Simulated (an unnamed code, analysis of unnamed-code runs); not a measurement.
# BiSBr (Pnma): does an added hole stay on Br?, part 2 of 2

Aim: the energy barrier that a trapped hole meets when it moves from one Br atom to another one nearby in BiSBr (Pnma). The model is a cell of 72 host atoms.

unnamed code; plane-wave PAW DFT, PBEsol+U; relaxation of all atoms of a supercell at fixed charge in a uniform background; PAW set soft_1.

So far. Step 2 (The cell without the carrier): The largest displacement from an ideal site is 0.247 Å.

## Step 3: The hole on the first site

The nearest neighbour or neighbours of the site start displaced and the site's starting moment is changed by the carrier's spin, since a carrier doesn't trap itself in the undistorted lattice.

A.relax/input.yaml reads:

```yaml
crystal:
  lattice:
    - [16.22484509, 0.0, 0.0]
    - [0.0, 12.07091527, 0.0]
    - [0.0, 0.0, 9.86439231]
  atoms:
    - { symbol: Bi, position: [0.422144, 0.083502, 0.88759] }
    - { symbol: Bi, position: [0.078025, 0.250156, 0.112421] }
    - { symbol: Bi, position: [0.172095, 0.083497, 0.6127] }
    - { symbol: Bi, position: [0.327954, 0.250161, 0.38752] }
    - { symbol: S, position: [0.41937, 0.250161, 0.062864] }
    - { symbol: S, position: [0.33076, 0.083501, 0.562793] }
    - { symbol: S, position: [0.169304, 0.250165, 0.437456] }
    - { symbol: S, position: [0.080741, 0.083469, 0.937196] }
    - { symbol: Br, position: [0.496266, 0.083492, 0.323987] }
    - { symbol: Br, position: [0.253886, 0.250157, 0.82399] }
    - { symbol: Br, position: [0.246247, 0.083486, 0.176264] }
    - { symbol: Br, position: [0.003813, 0.250141, 0.676104] }
    - { symbol: Bi, position: [0.422136, 0.416826, 0.887603] }
    - { symbol: Bi, position: [0.078025, 0.583484, 0.112451] }
    - { symbol: Bi, position: [0.172105, 0.416824, 0.612721] }
    - { symbol: Bi, position: [0.32797, 0.58349, 0.387515] }
    - { symbol: S, position: [0.419352, 0.583503, 0.06283] }
    - { symbol: S, position: [0.321336, 0.416829, 0.575852] }
    - { symbol: S, position: [0.169313, 0.583468, 0.437468] }
    - { symbol: S, position: [0.080732, 0.416824, 0.937198] }
    - { symbol: Br, position: [0.496277, 0.416815, 0.324007], spin: 1.0 }
    - { symbol: Br, position: [0.253868, 0.583479, 0.823998] }
    - { symbol: Br, position: [0.246211, 0.416813, 0.176235] }
    - { symbol: Br, position: [0.003823, 0.583474, 0.676093] }
    - { symbol: Bi, position: [0.422167, 0.750178, 0.887573] }
    - { symbol: Bi, position: [0.07801, 0.916809, 0.112464] }
    - { symbol: Bi, position: [0.172111, 0.750144, 0.612715] }
    - { symbol: Bi, position: [0.32797, 0.916841, 0.387536] }
    - { symbol: S, position: [0.419351, 0.916825, 0.062848] }
    - { symbol: S, position: [0.330761, 0.750144, 0.562763] }
    - { symbol: S, position: [0.169314, 0.91682, 0.437473] }
    - { symbol: S, position: [0.080736, 0.750157, 0.937211] }
    - { symbol: Br, position: [0.496242, 0.750148, 0.324019] }
    - { symbol: Br, position: [0.25388, 0.916812, 0.823936] }
    - { symbol: Br, position: [0.246183, 0.750165, 0.176307] }
    - { symbol: Br, position: [0.003802, 0.916825, 0.676095] }
    - { symbol: Bi, position: [0.922064, 0.083474, 0.887372] }
    - { symbol: Bi, position: [0.582835, 0.238978, 0.100073] }
    - { symbol: Bi, position: [0.672139, 0.083499, 0.612491] }
    - { symbol: Bi, position: [0.828057, 0.250166, 0.387357] }
    - { symbol: S, position: [0.919349, 0.250139, 0.062601] }
    - { symbol: S, position: [0.830803, 0.083512, 0.562621] }
    - { symbol: S, position: [0.669375, 0.25016, 0.437237] }
    - { symbol: S, position: [0.580803, 0.083481, 0.937497] }
    - { symbol: Br, position: [0.996274, 0.083507, 0.32373] }
    - { symbol: Br, position: [0.753815, 0.250156, 0.823771] }
    - { symbol: Br, position: [0.74632, 0.083465, 0.176133] }
    - { symbol: Br, position: [0.503885, 0.250154, 0.676361] }
    - { symbol: Bi, position: [0.92205, 0.416818, 0.887373] }
    - { symbol: Bi, position: [0.582811, 0.594667, 0.100097] }
    - { symbol: Bi, position: [0.672116, 0.416813, 0.612496] }
    - { symbol: Bi, position: [0.828068, 0.583484, 0.387377] }
    - { symbol: S, position: [0.91935, 0.58349, 0.062598] }
    - { symbol: S, position: [0.830787, 0.416812, 0.562617] }
    - { symbol: S, position: [0.669395, 0.583483, 0.43726] }
    - { symbol: S, position: [0.580799, 0.416832, 0.937503] }
    - { symbol: Br, position: [0.996267, 0.416787, 0.323701] }
    - { symbol: Br, position: [0.753873, 0.583483, 0.823747] }
    - { symbol: Br, position: [0.746322, 0.41683, 0.176098] }
    - { symbol: Br, position: [0.503902, 0.583483, 0.676337] }
    - { symbol: Bi, position: [0.922056, 0.75015, 0.88735] }
    - { symbol: Bi, position: [0.57801, 0.916829, 0.112759] }
    - { symbol: Bi, position: [0.672136, 0.75016, 0.612486] }
    - { symbol: Bi, position: [0.828082, 0.916827, 0.387392] }
    - { symbol: S, position: [0.919336, 0.916811, 0.062612] }
    - { symbol: S, position: [0.830806, 0.750152, 0.562621] }
    - { symbol: S, position: [0.669401, 0.916823, 0.437253] }
    - { symbol: S, position: [0.580817, 0.750155, 0.937518] }
    - { symbol: Br, position: [0.996272, 0.750163, 0.323711] }
    - { symbol: Br, position: [0.753846, 0.916834, 0.823741] }
    - { symbol: Br, position: [0.746322, 0.75017, 0.17614] }
    - { symbol: Br, position: [0.503859, 0.91682, 0.676334] }
total_charge: 1
basis:
  ecutwfc: 420
  xc_grid: 2
hamiltonian:
  xc: pbesol
  hubbard:
    sites: [{ species: Br, l: p, u_eff: 8.0 }]
    projectors: ortho-atomic
  pseudopotentials: { kind: paw, paw: { folder: soft_1 }, xc_functional: pbe }
kpoints:
  mp_grid: { grid: [1, 1, 1] }
magnetization:
  spin_polarized: true
  initial_magnetization: 1
  spin_locking: { lock_magnetization: hard }
scf:
  occupations: { method: fermi_dirac, width: 0.01 }
  max_iter: 120
  lower_state_search: "off"
output:
  forces: true
relax:
  f_tol: 0.015
  max_steps: 70
  escape_saddle: false
checkpoint:
  write: "../A.relax.run"
  compress: false
  write_wavefunctions: true
  write_every: 100000
```

Launch:

```console
$ dft run input.yaml --threads 8 --pin off --max-ram 17899MiB --backend cpu --events-out ev --progress --plain --runs-dir out
```

Numbers of over 12 decimals in the logs are rounded to 6 here.

Output:

```text
[...]
Crystal: 72 atoms, lattice volume = 1931.929 Å³
Basis set: ecut = 420 eV, 37839 PW (Γ), exchange–correlation on 240×162×144 points (8 copies of the dense FFT grid, shifted against one another)
Bands: 408, of which v1, the nominal top of the filled ones, is band 336 counted from 1 (335 counted from 0)
Symmetry: 1 space group operations
[...]
k-points: 1
[...]
Starting moments: Σ|m| = 1 μB on 1 of 72 sites
[...]
SCF iter   1: F=—  HF=-380784.291343 eV  |F-HF|=—  |Δ(HF+E_count)|=         —  Δρ=1.47e-2 (↑1.47e-2 ↓1.45e-2)  dr2=2.47e1  dr2_m=5.80e-2  M=1.000 μB ∫|m|=1.230 μB  β_m=0.30  ethr=3.10e-3  ⟨swp⟩=6.0  Hψ=3279  notcnv=0  defer=38
[...]
spin=Collinear: Resta preconditioning applied to the charge; magnetization (m = ρ↑ − ρ↓) channel mixes plain (no charge-response kernel on spin).
SCF iter   2: F=—  HF=-380784.044030 eV  |F-HF|=—  |Δ(HF+E_count)|=   2.47e-1  Δρ=1.02e-2 (↑1.02e-2 ↓9.99e-3)  dr2=9.96e0  dr2_m=4.41e-2  M=1.000 μB ∫|m|=1.162 μB  β_m=0.60  ethr=3.10e-3  ⟨swp⟩=1.0  Hψ=940  notcnv=0  defer=107
[...]
SCF iter  11: F=-380786.467140 eV  HF=-380786.467140 eV  |F-HF|=5.27e-7  |Δ(HF+E_count)|=   4.76e-7  Δρ=3.41e-6 (↑3.27e-6 ↓3.41e-6)  dr2=1.60e-6  dr2_m=8.61e-9  M=1.000 μB ∫|m|=1.145 μB  ethr=8.38e-10  ⟨swp⟩=3.0  Hψ=2498  notcnv=0
SCF 1 converged in 11 iterations: F = -380786.467140 eV  dr2 = 1.60e-6
[...]
relax step   1: F+E_penalty+E_count = -380786.46714003 eV  Δ(F+E_penalty+E_count) = +0.000e0 eV  max|allowed force component| = 1.901e0 eV/Å  Δτ_max = 0.0000 Å  (11 SCF iters, dr2 threshold 5.63e-6 eV, accepted)
[...]
relax step   2: F+E_penalty+E_count = -380786.94431499 eV  Δ(F+E_penalty+E_count) = -4.772e-1 eV  max|allowed force component| = 4.372e-1 eV/Å  Δτ_max = 0.1942 Å  (8 SCF iters, dr2 threshold 1.00e-4 eV, accepted)
relax step   3: F+E_penalty+E_count = -380787.03118213 eV  Δ(F+E_penalty+E_count) = -8.687e-2 eV  max|allowed force component| = 2.694e-2 eV/Å  Δτ_max = 0.0676 Å  (8 SCF iters, dr2 threshold 1.19e-5 eV, accepted)
SCF iter   1: F=—  HF=-380787.031258 eV  |F-HF|=—  |Δ(HF+E_count)|=         —  Δρ=1.61e-4 (↑1.41e-4 ↓1.61e-4)  dr2=1.89e-3  dr2_m=5.48e-5  M=1.000 μB ∫|m|=1.146 μB  β_m=0.30  ethr=2.06e-6  ⟨swp⟩=5.5  Hψ=2163  notcnv=0  defer=136
[...]
SCF iter   9: F=-380787.032632 eV  HF=-380787.032632 eV  |F-HF|=9.31e-10  |Δ(HF+E_count)|=   2.85e-9  Δρ=1.25e-7 (↑1.05e-7 ↓1.25e-7)  dr2=2.52e-9  dr2_m=1.53e-11  M=1.000 μB ∫|m|=1.145 μB  ethr=8.70e-12  ⟨swp⟩=1.0  Hψ=1637  notcnv=0
SCF 4 converged in 9 iterations: F = -380787.032632 eV  dr2 = 2.52e-9
relax step   4: F+E_penalty+E_count = -380787.03263242 eV  Δ(F+E_penalty+E_count) = -1.450e-3 eV  max|allowed force component| = 3.521e-3 eV/Å  Δτ_max = 0.0112 Å  (9 SCF iters, accepted)
NSCF: frozen V_eff on 1 k-points
[...]
SCF converged after 9 iterations
Stability checked in part: among states of this total moment the steps that led to this state did not find it unstable. No probe was made; neither looks for a lower state of another moment (fixed_total_moment; see scf.lower_state_search)
Magnetization: 1.0000 μB (336.0000 up, 335.0000 down)
Absolute magnetization: 1.1413 μB (∫|ρ↑−ρ↓|, with the PAW one-centre terms)
[...]
Per-site moments (μB) at R_I (Å): [(0.00226414, 1.083017), (0.00226272, 1.083028), (0.00222748, 1.083009), [... 69 left out ...]
Free energy (F): -380787.032632 eV
[...]
Internal energy: -380787.032568 eV  (E = F + TS)
E sigma→0 (E₀):  -380787.032600 eV
Entropy (-TS):   -0.000064 eV (-0.001 meV/atom)
Fermi energy:    5.542545 (↑ 6.542396, ↓ 5.492240) eV
[...]
--- Forces (eV/Å), atoms counted from 1 ---
  atom   1  Bi     0.00055206     0.00042324     0.00033556
  atom   2  Bi    -0.00131924     0.00008994    -0.00142963
  [... 1 atom left out ...]
  atom   4  Bi     0.00216103    -0.00168815    -0.00124233
  atom   5  S     -0.00026423    -0.00007840     0.00067295
  [... 1 atom left out ...]
  atom   7  S     -0.00023249    -0.00012243    -0.00004822
  [... 5 atoms left out ...]
  atom  13  Bi    -0.00027275    -0.00003810    -0.00101513
  [... 2 atoms left out ...]
  atom  16  Bi     0.00217301     0.00164273    -0.00123504
  atom  17  S     -0.00022746     0.00008280     0.00067392
  atom  18  S      0.00120355     0.00001191     0.00113776
  atom  19  S     -0.00022887     0.00013333    -0.00006505
  [... 1 atom left out ...]
  atom  21  Br     0.00073186     0.00000879     0.00002635
  [... 1 atom left out ...]
  atom  23  Br     0.00022109     0.00000662     0.00222520
  [... 49 atoms left out ...]
  max |Σ_I F_I| component: 1.58e-5 eV/Å
--- Band table (eV) ---
[...]
Occupation matrices written to <dir>
--- Relaxed structure (4 steps of the walk, 4 accepted, 0 SCFs on fresh bases) ---
  F+E_penalty+E_count = -380787.03263242 eV   max|allowed force component| = 3.521e-3 eV/Å
  atoms:
    - { symbol: Bi, position: [0.422302, 0.083484, 0.887010] }
    - { symbol: Bi, position: [0.077844, 0.250157, 0.112709] }
    [... 1 atom left out ...]
    - { symbol: Bi, position: [0.327788, 0.250185, 0.387154] }
    - { symbol: S, position: [0.418855, 0.250164, 0.062682] }
    [... 1 atom left out ...]
    - { symbol: S, position: [0.168821, 0.250184, 0.436793] }
    [... 5 atoms left out ...]
    - { symbol: Bi, position: [0.422284, 0.416823, 0.887036] }
    [... 2 atoms left out ...]
    - { symbol: Bi, position: [0.327787, 0.583458, 0.387153] }
    - { symbol: S, position: [0.418854, 0.583481, 0.062682] }
    - { symbol: S, position: [0.331263, 0.416822, 0.562833] }
    - { symbol: S, position: [0.168821, 0.583458, 0.436794] }
    [... 1 atom left out ...]
    - { symbol: Br, position: [0.495750, 0.416821, 0.322138] }
    [... 1 atom left out ...]
    - { symbol: Br, position: [0.245810, 0.416821, 0.177158] }
    [... 49 atoms left out ...]
```

Elapsed: 1.7 min, on 8 threads of Arm Neoverse V2, shared host; peak memory 4.2 GiB; 13 min of CPU time.

Relaxation path:

| step | energy less that of the first step (eV) | largest force component (eV/Å) |
| --- | --- | --- |
| 1 | 0.0000 | 1.9007 |
| 2 | -0.4772 | 0.4372 |
| 3 | -0.5640 | 0.0269 |
| 4 | -0.5655 | 0.0035 |

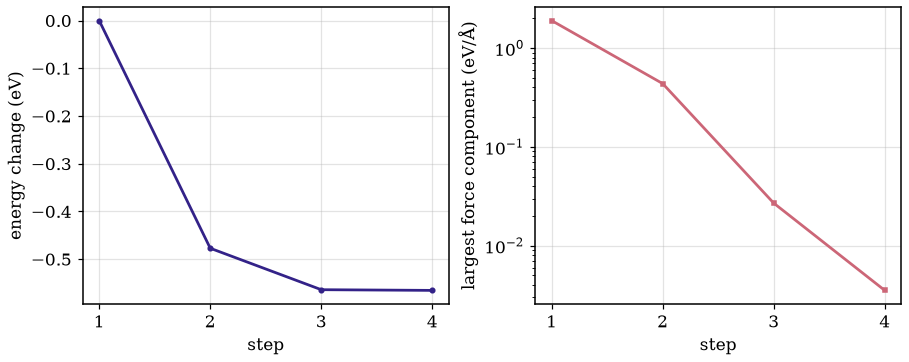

Energy and largest force along the relaxation.

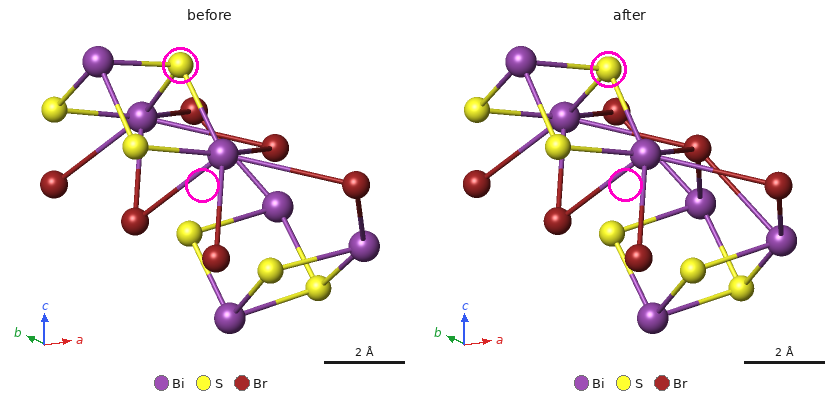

Before and after: the atoms that start within 5 Å of the centre. S18, which moves most, is ringed if it is among them. A ring with no atom in it marks the empty centre.

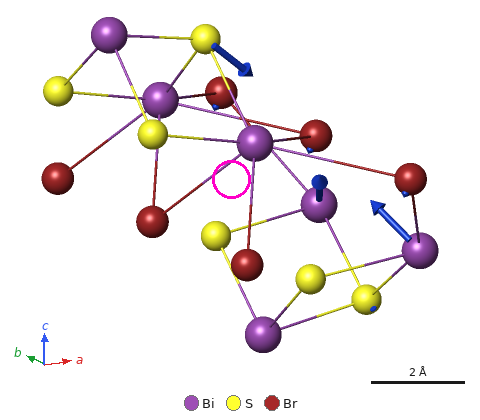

Displacements in the relaxation near the centre, exaggerated; the longest in the cell stands for 0.21 Å. A ring marks the centre wherever it is empty.

The atoms that moved most (Å):

| atom | dx | dy | dz | length |
| --- | --- | --- | --- | --- |
| S18 | 0.161 | 0.000 | -0.128 | 0.206 |
| Bi38 | -0.081 | 0.135 | 0.120 | 0.198 |
| Bi50 | -0.081 | -0.135 | 0.120 | 0.198 |
| Br33 | -0.008 | 0.001 | -0.020 | 0.022 |
| Br9 | -0.008 | -0.001 | -0.020 | 0.022 |
| Br21 | -0.009 | 0.000 | -0.018 | 0.020 |
| Br34 | 0.008 | 0.000 | -0.017 | 0.019 |
| Br22 | 0.008 | 0.000 | -0.017 | 0.018 |

The moves above count from the input, in which the site's nearest neighbours were already displaced; the distances below compare with the cell without the carrier.

Distances from Br21 without and with the hole:

| atom | without (Å) | with (Å) |
| --- | --- | --- |
| Bi50 | 3.19 | 3.18 |
| Bi38 | 3.19 | 3.18 |
| Bi4 | 3.45 | 3.45 |
| Bi16 | 3.45 | 3.45 |
| S5 | 3.50 | 3.49 |
| S17 | 3.50 | 3.49 |
| S18 | 3.57 | 3.57 |
| S43 | 3.63 | 3.64 |
| S55 | 3.63 | 3.64 |
| Br60 | 4.02 | 4.04 |

The largest changes of the moments are 0.03 μB on S5, 0.03 μB on S17 and 0.03 μB on S29. The carrier did not stay on the chosen site.

## Step 4: What came out

```yaml
carrier_trapped_on_the_chosen_site: no
size_of_the_moment_change_on_that_site: 0.00 μB
```

What this shows: With PBEsol+U (8 eV) (Br p 8.0 eV) the hole does not stay on the chosen Br atom: it is spread over about 29 atoms in effect, so no hop between such sites was computed. The search for lower electronic states was switched off. Another U, a hybrid or another start may give another answer. Keep in mind: sampling at the zone centre alone can move energies of charged and open-shell states by tenths of an eV or more in cells of this size; gap and trapping depend on the U chosen (Br p 8.0 eV); spin–orbit coupling, which can matter with heavy atoms, is left out.

[Logs are printed without paths, hosts, clocks, repeated set-up lines and the standing remarks that a program may print on its own settings, such as how far it seeks lower states.]

[Hosts, paths, dates, database ids (printed as entryN), source tags and the programs' standing remarks are cut or masked in the printed files.]
